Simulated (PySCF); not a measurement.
# PF3 (phosphorus trifluoride) at wB97X/6-311+G(d,p)

Aim: the energy change on altering one bond length of PF3 (phosphorus trifluoride) at wB97X/6-311+G**, from 2 runs. Input form: a Python script.

The results are computed with PySCF 2.14.0.

3 further runs of the same task are left out: 3 set aside as unsound or not needed. Runs told in other sessions of the task aren't counted.

**What was measured.**

From NIST CCCBDB, for the gas: dipole moment 1.03 D.

The runs below are set against these values where they give the same quantity.

### 1 The system as given

The species is PF3 (4 atoms), meant as a singlet with charge 0. As SMILES, `FP(F)F`. Geometry: relaxed at PBE0-D4/def2-TZVP.

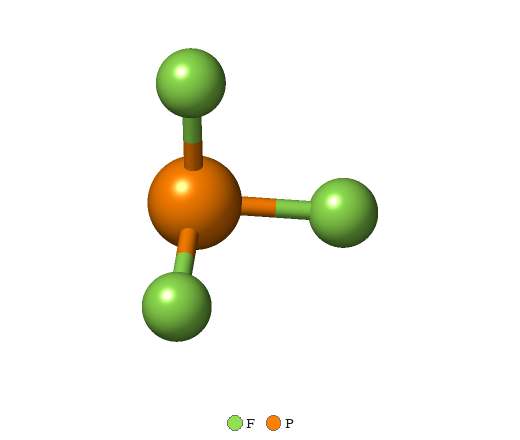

Viewed from a chosen angle; fluorine green, phosphorus orange.

### 2 A single-point energy at wB97X/6-311+G(d,p)

Contents of run.py:

```python
from pyscf import gto, dft

mol = gto.M(
    atom='''
F        0.834400      -0.663200       0.874500
P       -0.297500       0.314600       0.392300
F       -1.061900      -0.696500      -0.536900
F        0.525000       1.045200      -0.730000
''',
    basis='6-311+g**',
    max_memory=1860,
    verbose=3,
    charge=0,
    spin=0,
)

mf = dft.RKS(mol, xc='wb97x')
mf.grids.level = 5
mf.conv_tol = 1e-10
mf.kernel()
if not mf.converged:
    mf = mf.newton().run(mf.mo_coeff, mf.mo_occ)

e_tot = mf.e_tot
print('Final energy', e_tot)
```

Started as:

```sh
$ OMP_NUM_THREADS=1 python run.py
```

The log of the run:

```text
converged SCF energy = -640.995268727992
Final energy -640.9952687279917
```

Run time: 17 s. Hardware: 1 thread of Arm Neoverse V2, shared host; peak memory 0.48 GiB.

### 3 The distorted shape at the same level

Contents of input.py:

```python
from pyscf import gto, dft

system = gto.Mole()
system.atom = '''
F      0.799596    -1.943619     2.713042
P     -1.339385    -0.095845     1.801816
F     -2.783892    -2.006547     0.045883
F      0.992106     1.975142    -1.379500
'''
system.unit = 'bohr'
system.max_memory = 1860
system.basis = '6-311+g**'
system.verbose = 4
system.build()

calc0 = dft.RKS(system, xc='wb97x')
calc0.conv_tol = 1e-10
calc0.grids.level = 5
calc0.kernel()
if not calc0.converged:
    calc0 = calc0.newton().run(calc0.mo_coeff, calc0.mo_occ)

e_final = calc0.e_tot
print('E(%s) = %.9f' % ('WB97X', e_final))
```

Started as:

```sh
$ OMP_NUM_THREADS=1 python input.py
```

The log of the run:

```text
PySCF version 2.14.0

[INPUT] num. atoms = 4
[INPUT] num. electrons = 42
[INPUT] charge = 0
[INPUT] spin (= nelec alpha-beta = 2S) = 0
[INPUT] symmetry False subgroup None
[INPUT] Mole.unit = bohr
[INPUT] Symbol           X                Y                Z      unit          X                Y                Z       unit  Magmom
[INPUT]  1 F      0.423127981143  -1.028518881511   1.435679998669 AA    0.799596000000  -1.943619000000   2.713042000000 Bohr   0.0
[INPUT]  2 P     -0.708772018648  -0.050718989781   0.953479965471 AA   -1.339385000000  -0.095845000000   1.801816000000 Bohr   0.0
[INPUT]  3 F     -1.473172204063  -1.061818945040   0.024280237969 AA   -2.783892000000  -2.006547000000   0.045883000000 Bohr   0.0
[INPUT]  4 F      0.524999886017   1.045200134731  -0.729999962464 AA    0.992106000000   1.975142000000  -1.379500000000 Bohr   0.0

nuclear repulsion = 167.921162810944
number of shells = 44
number of NR pGTOs = 154
number of NR cGTOs = 96
basis = 6-311+g**
ecp = {}

******** <class 'pyscf.dft.rks.RKS'> ********
method = RKS
initial guess = minao
damping factor = 0
level_shift factor = 0
DIIS = <class 'pyscf.scf.diis.CDIIS'>
diis_start_cycle = 1
diis_space = 8
diis_damp = 0
SCF conv_tol = 1e-10
SCF conv_tol_grad = None
SCF max_cycles = 50
direct_scf = True
direct_scf_tol = 1e-13
XC library pyscf.dft.libxc version 7.0.0
    S. Lehtola, C. Steigemann, M. J.T. Oliveira, and M. A.L. Marques.,  SoftwareX 7, 1–5 (2018)
XC functionals = wb97x
radial grids:
    Treutler-Ahlrichs [JCP 102, 346 (1995); DOI:10.1063/1.469408] (M4) radial grids

becke partition: Becke, JCP 88, 2547 (1988); DOI:10.1063/1.454033
pruning grids: <function nwchem_prune>
grids dens level: 5
symmetrized grids: False
atomic radii adjust function: <function treutler_atomic_radii_adjust>
small_rho_cutoff = 0
Set gradient conv threshold to 1e-05
Initial guess from minao.
tot grids = 175224
init E= -640.888348166048
  HOMO = -0.386355504226785  LUMO = -0.11039357749361  gap/eV = 7.50931
cycle= 1 E= -640.658455697277  delta_E= 0.23  |g|= 1.07  |ddm|= 1.78
  HOMO = -0.163912142879772  LUMO = -0.0833723209696835  gap/eV = 2.19160
cycle= 2 E= -639.756206802717  delta_E= 0.902  |g|= 2.47  |ddm|= 2.07
  HOMO = -0.447998907549898  LUMO = -0.114529412266236  gap/eV = 9.07417
cycle= 3 E= -640.870843873717  delta_E= -1.11  |g|= 0.381  |ddm|= 1.51
  HOMO = -0.407830443010549  LUMO = -0.0882521930511473  gap/eV = 8.69617
cycle= 4 E= -640.891941269127  delta_E= -0.0211  |g|= 0.153  |ddm|= 0.236
  HOMO = -0.42327706639366  LUMO = -0.076763905543757  gap/eV = 9.42910
cycle= 5 E= -640.895036772571  delta_E= -0.0031  |g|= 0.0384  |ddm|= 0.0809
  HOMO = -0.432904664957831  LUMO = -0.0749467690932022  gap/eV = 9.74053
cycle= 6 E= -640.895379267094  delta_E= -0.000342  |g|= 0.0104  |ddm|= 0.0381
  HOMO = -0.434940381428343  LUMO = -0.0738970687807239  gap/eV = 9.82449
cycle= 7 E= -640.89542547873  delta_E= -4.62e-05  |g|= 0.00227  |ddm|= 0.0178
  HOMO = -0.435406351788287  LUMO = -0.0740007043838489  gap/eV = 9.83435
cycle= 8 E= -640.895431782164  delta_E= -6.3e-06  |g|= 0.000595  |ddm|= 0.00741
  HOMO = -0.435451193158525  LUMO = -0.0739752648873377  gap/eV = 9.83626
cycle= 9 E= -640.895432316306  delta_E= -5.34e-07  |g|= 0.000201  |ddm|= 0.00216
  HOMO = -0.435498363693443  LUMO = -0.0739610607163002  gap/eV = 9.83793
cycle= 10 E= -640.895432363332  delta_E= -4.7e-08  |g|= 8.65e-05  |ddm|= 0.000476
  HOMO = -0.435515264263368  LUMO = -0.0739664965363858  gap/eV = 9.83824
cycle= 11 E= -640.895432377677  delta_E= -1.43e-08  |g|= 6.17e-05  |ddm|= 0.000319
  HOMO = -0.43551788520913  LUMO = -0.0739667658161522  gap/eV = 9.83831
cycle= 12 E= -640.895432379857  delta_E= -2.18e-09  |g|= 2.31e-05  |ddm|= 9.82e-05
  HOMO = -0.435515035826328  LUMO = -0.0739659348653134  gap/eV = 9.83825
cycle= 13 E= -640.895432380424  delta_E= -5.67e-10  |g|= 9.72e-06  |ddm|= 6.2e-05
  HOMO = -0.435514331170597  LUMO = -0.0739661825132032  gap/eV = 9.83823
cycle= 14 E= -640.895432380496  delta_E= -7.22e-11  |g|= 6.76e-06  |ddm|= 2.61e-05
  HOMO = -0.435516491304315  LUMO = -0.0739662864912987  gap/eV = 9.83828
Extra cycle  E= -640.895432380496  delta_E= 5.68e-13  |g|= 9.36e-06  |ddm|= 8.42e-06
converged SCF energy = -640.895432380496
E(WB97X) = -640.895432380
```

Wall time 21 s (1 thread of Arm Neoverse V2, shared host); peak memory 0.48 GiB.

### 4 What came out

Level: wB97X/6-311+G**.

```
                                                         quantity          value
                                        first shape: total energy  -640.99527 Eh
                                       first shape: dipole moment         1.41 D
                                         first shape: HOMO energy      -11.95 eV
                                         first shape: LUMO energy        1.50 eV
                                       first shape: HOMO–LUMO gap       13.45 eV
                                    distorted shape: total energy  -640.89543 Eh
                                   distorted shape: dipole moment         5.36 D
                                     distorted shape: HOMO energy      -11.85 eV
                                     distorted shape: LUMO energy       -2.01 eV
                                   distorted shape: HOMO–LUMO gap        9.84 eV
energy change with the P2–F4 bond stretched from 1.572 to 2.357 Å       2.717 eV
```

In words: With the P2–F4 bond stretched from 1.572 to 2.357 Å the energy rises by 2.72 eV (262 kJ/mol). The first shape isn't relaxed at this level, so the change isn't measured from a minimum. Experiment gives 1.03 D for the dipole moment (NIST CCCBDB), so the computed value is 0.38 D (36 %) too high.
